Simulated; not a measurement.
# Lattice vibrations of Li₂O along high-symmetry lines

Li₂O, cubic, space group Fm3̄m (No. 225), a = 4.626 Å. The phonons were computed with PBE by linear response on a 4 × 4 × 4 mesh of wavevectors (a plane-wave cutoff of 420 eV and 8 × 8 × 8 k-points), at the computed lattice constants.

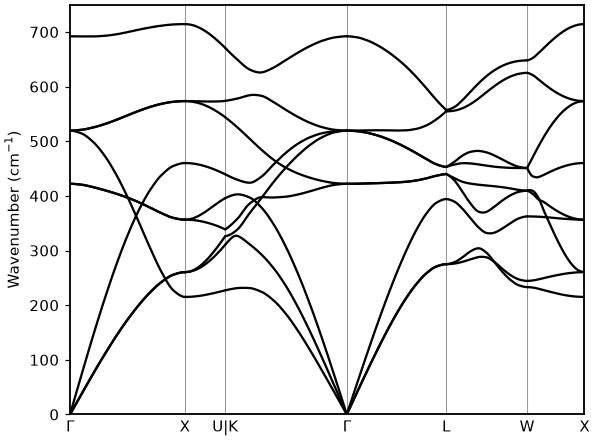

Nine branches are drawn, three for each of the three atoms of the primitive cell. The top of the dispersion is 714 cm⁻¹, reached at X. The zero-point energy comes to 78 meV per atom. Close to Γ the long-range electric field of the longitudinal optical vibrations matters: towards X the highest mode starts at 692 cm⁻¹, while without that field no zone-centre mode would lie above 519 cm⁻¹.

| point | frequencies (cm⁻¹) |
| --- | --- |
| Γ | 0.0 (3×), 422 (2×), 519 (3×), 692 |
| X | 215, 260 (2×), 356 (2×), 460, 574 (2×), 714 |
| U, K | 227, 311, 326, 339, 396, 440, 544, 574, 671 |
| L | 275 (2×), 394, 440 (2×), 453 (2×), 555, 557 |
| W | 233, 244, 362, 410 (2×), 451 (2×), 625, 648 |

Cost of the run (DFPT phonons, PBE, Li2O, 3 atoms, k-mesh 8×8×8, cutoff 420 eV, q-mesh 4×4×4): 22 s of wall time on 4 threads of Arm Neoverse V2, shared host.
